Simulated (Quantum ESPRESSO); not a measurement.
# K K-edge XANES of K4Br2O (I4/mmm), part 4 of 5

Wanted: the K K-edge spectrum of K4Br2O (I4/mmm), site by site, with its photon-energy scale.

Quantum ESPRESSO 7.5; X-ray absorption near-edge structure, plane-wave PAW LDA, one-electron final states by a Lanczos continued fraction.

So far. Step 10 (Spectrum with FCH, K atom 3): Main maxima below 30 eV (height): 4.5 eV (1.44), 8.7 eV (0.92), 14.1 eV (1.80), 21.3 eV (1.01), 25.3 eV (1.07) and 28.8 eV (1.05).  Step 10 (Spectrum with FCH, K atom 3): The hole costs E(hole) − E(ground) = 3608.11 eV, and the lowest empty level of the hole cell lies at 4.23 eV, which puts the zero at 3612.34 eV. One term is added: -19.73 eV, since the hole is spin-paired here and a spin-polarised one costs that much less in the free atom (computed apart).

### 14. Spectrum with FCH, K atom 5

The input, xspectra.in:

```
&input_xspectra
   calculation='xanes_dipole', edge='K'
   prefix='x', outdir='tmp', xiabs=3, xe0=4.0734
   xonly_plot=.false., x_save_file='xanes.sav'
   xniter=3000, xcheck_conv=20, xerror=0.005
   xcoordcrys=.false., xepsilon(1)=1, xepsilon(2)=0, xepsilon(3)=0
/
&plot
   xnepoint=413, xemin=-10, xemax=45, terminator=.true., cut_occ_states=.true.
   xgamma=0.4
/
&pseudos
   filecore='../K.wfc'
/
&cut_occ
   cut_desmooth=0.1, cut_stepl=0.05, cut_stepu=0.05, cut_ierror=1e-5
/
4 3 4 0 0 0
```

On the command line:

```sh
$ OMP_NUM_THREADS=1 mpirun --oversubscribe --bind-to none -np 4 xspectra.x -nk 4 -in xspectra.in > xspectra.out
```

What it wrote:

```text
     [... banner and references ...]
Reading input_file

     calculation: xanes_dipole

     xepsilon  [cartesian coordinates]:   1.000000   0.000000   0.000000

     xonly_plot: FALSE
        => complete calculation: Lanczos + spectrum plot

     filecore (core-wavefunction file): ../K.wfc

     main plot parameters:
        cut_occ_states: TRUE
        gamma_mode:  constant
        -> using xgamma [eV]:  0.40
        xemin [eV]: -10.00
        xemax [eV]:  45.00
        xnepoint:  413
        xe0 [eV]:   4.073400 (energy zero read in input file)

[...]
Results of STEP 1 successfully written in x_save_file
     x_save_file name:
     ->  xanes.sav
     x_save_file version:  2

     ... End STEP 1 ...

     ... Begin STEP 2 ...

     The spectrum is calculated using the following parameters:
        xe0 [eV]:    4.0734
        the occupied states are elimintate from the spectrum
        xemin [eV]: -10.00
        xemax [eV]:  45.00
        xnepoint:  413
        constant broadening parameter [eV]:    0.400
        Core level energy [eV]:  -3608.
         (from electron binding energy of neutral atoms in X-ray data booklet)

     Cross-section successfully written in xanes.dat

     ... End STEP 2 ...

                                END JOB XSpectra
```

Wall time 9.2 min (4 MPI ranks of Intel Xeon 6975P-C (Granite Rapids), shared host); peak memory 0.42 GiB; 37 min of CPU time.

The K K spectrum, K atom 5, full core hole (charged cell) (energy from the lowest empty level; intensity scaled to a mean of 1 over the first 20 eV; the points at xe0, where the cut of filled states can leave a spike, are interpolated; polarised curves are means over the symmetry-equivalent atoms):

```csv
E (eV),isotropic,ε ⊥ c,ε ∥ c
-2.0,0.04,0.03,0.04
-0.5,0.06,0.06,0.08
1.0,0.20,0.15,0.29
2.5,0.95,0.70,1.47
4.0,1.52,1.36,1.86
5.5,0.91,1.03,0.66
7.0,0.71,0.67,0.79
8.5,0.90,0.80,1.10
10.0,0.69,0.56,0.95
11.5,1.15,1.23,0.99
13.0,1.57,1.88,0.95
14.5,1.51,1.58,1.35
16.0,1.20,1.28,1.03
17.5,0.89,0.90,0.87
19.0,0.88,0.83,0.97
20.5,0.97,0.94,1.03
22.0,1.06,1.08,1.03
23.5,1.00,0.93,1.15
25.0,1.00,0.92,1.17
26.5,0.87,0.85,0.89
28.0,1.08,1.12,0.99
29.5,1.16,1.08,1.32
31.0,0.97,0.94,1.04
```

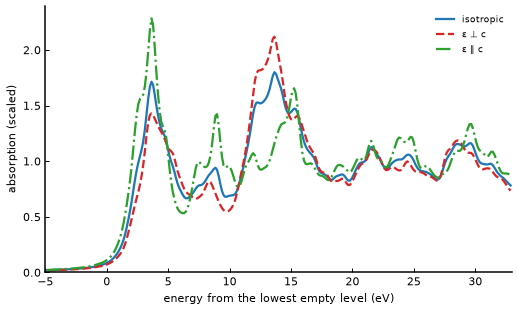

The K K edge, K atom 5, full core hole (charged cell): main maxima at 3.6, 13.6 and 15.3 eV.

Main maxima below 30 eV (height): 3.6 eV (1.71), 13.6 eV (1.80), 15.3 eV (1.47), 21.5 eV (1.13), 24.6 eV (1.06) and 29.5 eV (1.16). 

The hole costs E(hole) − E(ground) = 3606.94 eV, and the lowest empty level of the hole cell lies at 4.72 eV, which puts the zero at 3611.66 eV. With the free-atom term of -19.73 eV for this edge, the photon energy is 3591.93 eV.

### 15. Another broadening

The final state's lifetime shortens with energy, so measured features broaden above the edge; the saved Lanczos coefficients are redrawn with a width that grows.

The input, xspectra_plot.in:

```
&input_xspectra
   calculation='xanes_dipole', edge='K'
   prefix='x', outdir='tmp', xiabs=3, xe0=4.0734
   xonly_plot=.true., x_save_file='xanes.sav'
   xniter=3000, xcheck_conv=20, xerror=0.005
   xcoordcrys=.false., xepsilon(1)=1, xepsilon(2)=0, xepsilon(3)=0
/
&plot
   xnepoint=413, xemin=-10, xemax=45, terminator=.true., cut_occ_states=.true.
   gamma_mode='variable', gamma_energy(1)=4, gamma_energy(2)=25, gamma_value(1)=0.37, gamma_value(2)=2.5
/
&pseudos
   filecore='../K.wfc'
/
&cut_occ
   cut_desmooth=0.1, cut_stepl=0.05, cut_stepu=0.05, cut_ierror=1e-5
/
4 3 4 0 0 0
```

On the command line:

```sh
$ OMP_NUM_THREADS=1 xspectra.x -in xspectra_plot.in > xspectra_plot.out
```

What it wrote:

```text
     [... banner and references ...]
Reading input_file
     -------------------------------------------------------------------------

     calculation: xanes_dipole

     xonly_plot: TRUE
        => only the spectrum plot

     main plot parameters:
        cut_occ_states: TRUE
        gamma_mode:  variable
        -> first, constant up to point ( 4.00, 0.37) [eV]
        -> then, linear up to point (25.00, 2.50) [eV]
        -> finally, constant up to xemax
        xemin [eV]: -10.00
        xemax [eV]:  45.00
        xnepoint:  413
[...]
xemin [eV]: -10.00
        xemax [eV]:  45.00
        xnepoint:  413
        energy-dependent broadening parameter:
         -> first, constant up to point ( 4.00, 0.37) [eV]
         -> then, linear up to point (25.00, 2.50) [eV]
         -> finally, constant up to xemax
        Core level energy [eV]:  -3608.
         (from electron binding energy of neutral atoms in X-ray data booklet)

     Cross-section successfully written in xanes.dat

     -------------------------------------------------------------------------
                                END JOB XSpectra
     -------------------------------------------------------------------------
[key lines of the parts left out:]
Fermi level [eV]:   3.4263
```

It took 4.4 s on 1 MPI rank; peak memory 0.05 GiB.

With a Lorentzian half width 0.37 eV up to 4 eV, rising linearly to 2.5 eV at 25 eV (counted from xe0, 0.6 eV below the zero used here), the maxima are 3.6 eV (1.77), 8.7 eV (0.88) and 13.5 eV (1.42).

### 16. Supercell with XCH, K atom 3

The holes are 7.3 Å apart. The excited electron is kept in the cell, where it fills the lowest empty states and screens the hole.

Changed against the first core-hole run: core hole to XCH.

The input, scf.in:

```
&control
   calculation='scf', prefix='x', pseudo_dir='../pp', outdir='tmp', tprnfor=.true.
/
&system
   ibrav=0, nat=14, ntyp=4, nbnd=70
   ecutwfc=49, ecutrho=360
   occupations='smearing', smearing='gaussian', degauss=0.003
/
&electrons
   conv_thr=1.4e-07, electron_maxstep=120
   mixing_beta=0.5
/
ATOMIC_SPECIES
Br 1.0 Br.lda-n-kjpaw.UPF
K0 1.0 K.lda-spn-kjpaw-1sch.UPF
K 1.0 K.lda-spn-kjpaw.UPF
O 1.0 O.lda-n-kjpaw.UPF
CELL_PARAMETERS angstrom
  5.14500000 -5.14500000 0.00000000
  5.14500000 5.14500000 0.00000000
  -2.57250000 2.57250000 8.26350000
ATOMIC_POSITIONS crystal
Br   0.64610000 0.00000000 0.29220000
Br   0.14610000 0.50000000 0.29220000
Br   0.35390000 0.00000000 0.70780000
Br   0.85390000 0.50000000 0.70780000
K0   0.84470000 0.00000000 0.68940000
K    0.34470000 0.50000000 0.68940000
K    0.15530000 0.00000000 0.31060000
K    0.65530000 0.50000000 0.31060000
K    0.25000000 0.25000000 0.00000000
K    0.75000000 0.75000000 0.00000000
K    0.75000000 0.25000000 0.00000000
K    0.25000000 0.75000000 0.00000000
O    0.00000000 0.00000000 0.00000000
O    0.50000000 0.50000000 0.00000000
K_POINTS automatic
3 3 3 0 0 0
```

On the command line:

```sh
$ OMP_NUM_THREADS=1 mpirun --oversubscribe --bind-to none -np 4 pw.x -nk 4 -in scf.in > scf.out
```

What it wrote:

```text
     [... banner and references ...]
[banner, memory and clock lines left out]
using ibrav=0 with symmetry is DISCOURAGED, use correct ibrav instead

     G-vector sticks info

     bravais-lattice index     =            0
     lattice parameter (alat)  =      13.7499  a.u.
     unit-cell volume          =    2952.3061 (a.u.)^3
     number of atoms/cell      =           14
     number of atomic types    =            4
     number of electrons       =       113.00
     number of Kohn-Sham states=           70
     kinetic-energy cutoff     =      49.0000  Ry
     charge density cutoff     =     360.0000  Ry
     scf convergence threshold =      1.4E-07
     mixing beta               =       0.5000
     number of iterations used =            8  plain     mixing
     Exchange-correlation= SLA  PZ   NOGX NOGC
                           (   1   1   0   0   0   0   0)

     celldm(1)=  13.749891  celldm(2)=   0.000000  celldm(3)=   0.000000
     celldm(4)=   0.000000  celldm(5)=   0.000000  celldm(6)=   0.000000

     crystal axes: (cart. coord. in units of alat)
               a(1) = (   0.707107  -0.707107   0.000000 )
               a(2) = (   0.707107   0.707107   0.000000 )
               a(3) = (  -0.353553   0.353553   1.135700 )

     reciprocal axes: (cart. coord. in units 2 pi/alat)
               b(1) = (  0.707107 -0.707107  0.440257 )
               b(2) = (  0.707107  0.707107 -0.000000 )
               b(3) = ( -0.000000  0.000000  0.880514 )

     PseudoPot. #1 for Br:     Pseudo is Projector augmented-wave + core cor, Zval =  7.0

     ../pp/K.lda-spn-kjpaw-1sch.UPF
     Pseudo is Projector augmented-wave + core cor, Zval = 10.0
[...]
Davidson diagonalization with overlap
     ethr =  2.61E-10,  avg # of iterations =  5.1

     End of self-consistent calculation

          k = 0.0000 0.0000 0.0000 ( 17099 PWs)   bands (ev):

   -36.0915 -26.2309 -25.9607 -25.8915 -25.4091 -25.3690 -25.3690 -25.3319
   -19.0466 -19.0349 -18.8407 -11.6428 -11.4419 -11.3246 -11.2981 -11.1316
   -10.8285 -10.0142 -10.0038  -9.7653  -9.7579  -9.7061  -9.6933  -9.6892
[...]
0.8051   0.8058   2.3724   2.6166   2.6455   3.5118   3.8130   3.8208
     4.3567   5.8318   6.1394   6.2242   6.2729   6.2865   7.2584   7.2887
     7.3782   7.6893   7.7929   7.8436   8.0916   8.4984

     [... bands of 7 further k-points ...]

     the Fermi energy is     5.2609 ev

!    total energy              =   -1757.48782588 Ry
     total all-electron energy =    -30470.031208 Ry
     estimated scf accuracy    <       0.00000003 Ry
     smearing contrib. (-TS)   =      -0.00015329 Ry
     internal energy E=F+TS    =   -1757.48767259 Ry

     The total energy is F=E-TS. E is the sum of the following terms:
     one-electron contribution =    -296.75393763 Ry
     hartree contribution      =     190.42110229 Ry
     xc contribution           =    -139.38639592 Ry
     ewald contribution        =    -409.43201400 Ry
     one-center paw contrib.   =   -1102.33642733 Ry

     convergence has been achieved in  16 iterations

     Forces acting on atoms (cartesian axes, Ry/au):

     atom    1 type  1   force =     0.00000000    0.00000000    0.00987610
     atom    2 type  1   force =     0.00000000    0.00000000   -0.00750547
     atom    3 type  1   force =     0.00000000    0.00000000    0.00359199
[...]
atom   13 type  4   force =     0.00000000    0.00000000   -0.07064259
     atom   14 type  4   force =     0.00000000    0.00000000    0.00119494

     Total force =     0.088815     Total SCF correction =     0.000520

     XML data file, charge density, pseudopotentials, collected wavefunctions
```

Elapsed: 1.9 min, on 4 MPI ranks; peak memory 0.58 GiB; 7.6 min of CPU time.

Energy with the hole: -414565.894 eV, cores included.

### 17. Spectrum with XCH, K atom 3

Changed against the first core-hole run: core hole to XCH.

xspectra.in, as its differences from that of step 14:

```diff
@@ -2,3 +2,3 @@
    calculation='xanes_dipole', edge='K'
-   prefix='x', outdir='tmp', xiabs=3, xe0=4.0734
+   prefix='x', outdir='tmp', xiabs=2, xe0=4.8558
    xonly_plot=.false., x_save_file='xanes.sav'
```

On the command line:

```sh
$ OMP_NUM_THREADS=1 mpirun --oversubscribe --bind-to none -np 4 xspectra.x -nk 4 -in xspectra.in > xspectra.out
```

What it wrote:

```text
     [... banner and references ...]
Reading input_file

     calculation: xanes_dipole

     xepsilon  [cartesian coordinates]:   1.000000   0.000000   0.000000

     xonly_plot: FALSE
        => complete calculation: Lanczos + spectrum plot

     filecore (core-wavefunction file): ../K.wfc

     main plot parameters:
        cut_occ_states: TRUE
        gamma_mode:  constant
        -> using xgamma [eV]:  0.40
        xemin [eV]: -10.00
        xemax [eV]:  45.00
        xnepoint:  413
        xe0 [eV]:   4.855800 (energy zero read in input file)

[...]
|-------------------------------------------------------------
 okvan= T
        |   Norm of the initial Lanczos vector: 0.14710072E-01
[...]
!   => CONVERGED at iter    620 with error=  0.00268817
        |-------------------------------------------------------------
     [... 8 further k-points ...]
        ! k-point #    11:  ( 0.4714,  0.4714,  0.4403),  0.0417,   1
        |-------------------------------------------------------------
 okvan= T
        |   Norm of the initial Lanczos vector: 0.14709095E-01
[...]
|   Estimated error at iter    220:   0.05113944
        |   Estimated error at iter    240:   0.03833865
```

Wall time 6 min (4 MPI ranks); peak memory 0.05 GiB.

The run was cut off at its time limit.

The time allowed ran out, so this step gives no result.

### 18. Reference energy of the cell

The cell and mesh change for the next run, so it gets a reference energy of its own.

The input, scf.in:

```
&control
   calculation='scf', prefix='x', pseudo_dir='../pp', outdir='tmp', tprnfor=.true.
/
&system
   ibrav=0, nat=7, ntyp=3, nbnd=32
   ecutwfc=49, ecutrho=360
   occupations='fixed'
/
&electrons
   conv_thr=7.0e-08, electron_maxstep=120
   mixing_beta=0.5
/
ATOMIC_SPECIES
Br 1.0 Br.lda-n-kjpaw.UPF
K 1.0 K.lda-spn-kjpaw.UPF
O 1.0 O.lda-n-kjpaw.UPF
CELL_PARAMETERS angstrom
  0.00000000 -5.14500000 0.00000000
  -5.14500000 0.00000000 0.00000000
  2.57250000 -2.57250000 -8.26350000
ATOMIC_POSITIONS crystal
Br   0.64610000 0.35390000 0.70780000
Br   0.35390000 0.64610000 0.29220000
K    0.84470000 0.15530000 0.31060000
K    0.15530000 0.84470000 0.68940000
K    0.00000000 0.50000000 0.00000000
K    0.50000000 0.00000000 0.00000000
O    0.00000000 0.00000000 0.00000000
K_POINTS automatic
4 4 4 0 0 0
```

On the command line:

```sh
$ OMP_NUM_THREADS=1 mpirun --oversubscribe --bind-to none -np 4 pw.x -nk 4 -in scf.in > scf.out
```

What it wrote:

```text
     [... banner and references ...]
[banner, memory and clock lines left out]
using ibrav=0 with symmetry is DISCOURAGED, use correct ibrav instead

     G-vector sticks info

     bravais-lattice index     =            0
     lattice parameter (alat)  =       9.7226  a.u.
     unit-cell volume          =    1476.1531 (a.u.)^3
     number of atoms/cell      =            7
     number of atomic types    =            3
     number of electrons       =        56.00
[...]
atom    2 type  1   force =     0.00000000    0.00000000    0.00411666
     atom    3 type  2   force =     0.00000000    0.00000000    0.00575226
     atom    4 type  2   force =     0.00000000   -0.00000000   -0.00575226
     atom    5 type  2   force =     0.00000000    0.00000000    0.00000000
     atom    6 type  2   force =     0.00000000    0.00000000    0.00000000
     atom    7 type  3   force =     0.00000000   -0.00000000   -0.00000000

     Total force =     0.010004     Total SCF correction =     0.000014

     XML data file, charge density, pseudopotentials, collected wavefunctions
[key lines of the parts left out:]
!    total energy              =    -876.20193512 Ry
convergence has been achieved in  13 iterations
```

The job ended after 29 s (4 MPI ranks; peak memory 0.31 GiB).

Reference energy: -209089.456 eV with the cores included.

### 19. Cell with FCH, K atom 3

A smaller cell brings the holes closer; here they are 5.1 Å apart.

Changed against the first core-hole run: supercell atoms from 14 to 7.

scf.in, as its differences from that of step 18:

```diff
@@ -4,5 +4,6 @@
 &system
-   ibrav=0, nat=7, ntyp=3, nbnd=32
+   ibrav=0, nat=7, ntyp=4, nbnd=32
    ecutwfc=49, ecutrho=360
    occupations='fixed'
+   tot_charge=1
 /
@@ -14,2 +15,3 @@
 Br 1.0 Br.lda-n-kjpaw.UPF
+K0 1.0 K.lda-spn-kjpaw-1sch.UPF
 K 1.0 K.lda-spn-kjpaw.UPF
@@ -23,3 +25,3 @@
 Br   0.35390000 0.64610000 0.29220000
-K    0.84470000 0.15530000 0.31060000
+K0   0.84470000 0.15530000 0.31060000
 K    0.15530000 0.84470000 0.68940000
```

What it wrote:

```text
     [... banner and references ...]
[banner, memory and clock lines left out]
using ibrav=0 with symmetry is DISCOURAGED, use correct ibrav instead

     G-vector sticks info

     bravais-lattice index     =            0
     lattice parameter (alat)  =       9.7226  a.u.
     unit-cell volume          =    1476.1531 (a.u.)^3
     number of atoms/cell      =            7
     number of atomic types    =            4
     number of electrons       =        56.00
[...]
atom    2 type  1   force =     0.00000000    0.00000000    0.00160054
     atom    3 type  2   force =     0.00000000    0.00000000    0.05015266
     atom    4 type  3   force =     0.00000000   -0.00000000   -0.00586374
     atom    5 type  3   force =     0.00000000    0.00000000    0.01582140
     atom    6 type  3   force =     0.00000000    0.00000000    0.01582140
     atom    7 type  4   force =     0.00000000   -0.00000000   -0.09980171

     Total force =     0.116229     Total SCF correction =     0.000652

     XML data file, charge density, pseudopotentials, collected wavefunctions
[key lines of the parts left out:]
!    total energy              =    -881.66626992 Ry
convergence has been achieved in  13 iterations
```

It took 34 s on 4 MPI ranks; peak memory 0.31 GiB.

Energy with the hole: -205481.613 eV, cores included.

(Continued in part 5 of 5.)

[Banner, clock and machine lines of the logs are left out without a mark of their own.]

[Logs are printed without paths, hosts, clocks, repeated set-up lines and the standing remarks that a program may print on its own settings, such as how far it seeks lower states.]

[Hosts, paths, dates, database ids (printed as entryN), source tags and the programs' standing remarks are cut or masked in the printed files.]

[Lists of maxima count a maximum above −3 eV only where it reaches 4 % of the highest in the window and stands out from its surroundings by 2 % of it (1.5 % where it reaches 55 %); shoulders and weaker maxima are passed over, and of the rest the first, up to two pre-edge ones and the few strongest are named.]
